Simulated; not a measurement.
# The crystal structure of Li

Lithium (Li) in the cubic space group Im3̄m, a = 3.475 Å. The picture shows the structure after relaxing cell and atoms with r²SCAN with rVV10 dispersion.

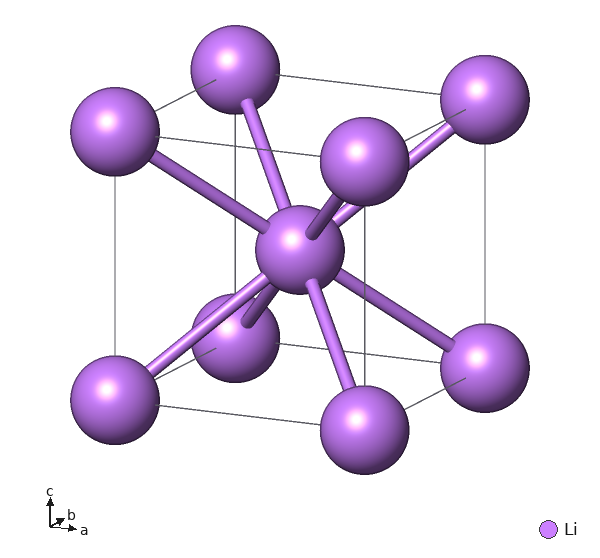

An atom on a face belongs half to this cell, one on an edge a quarter and one at a corner an eighth, since the neighbouring cells share it. That gives:

| element | place | drawn | share of each | atoms |
| --- | --- | --- | --- | --- |
| Li | at a corner | 8 | 1/8 | 1 |
| Li | inside | 1 | 1 | 1 |

So the cell holds 2 Li.

Its volume is 41.96 Å³ and the atoms in it weigh 13.88 u, so the density is 13.88 × 1.6605 / 41.96 = 0.55 g/cm³.

Measured cost: 6.5 s on 2 threads of Intel Xeon at 2.30GHz, shared host (cell relaxation, r2SCAN+rVV10, Li, 1 atom, k-mesh 14×14×14, cutoff 500 eV).
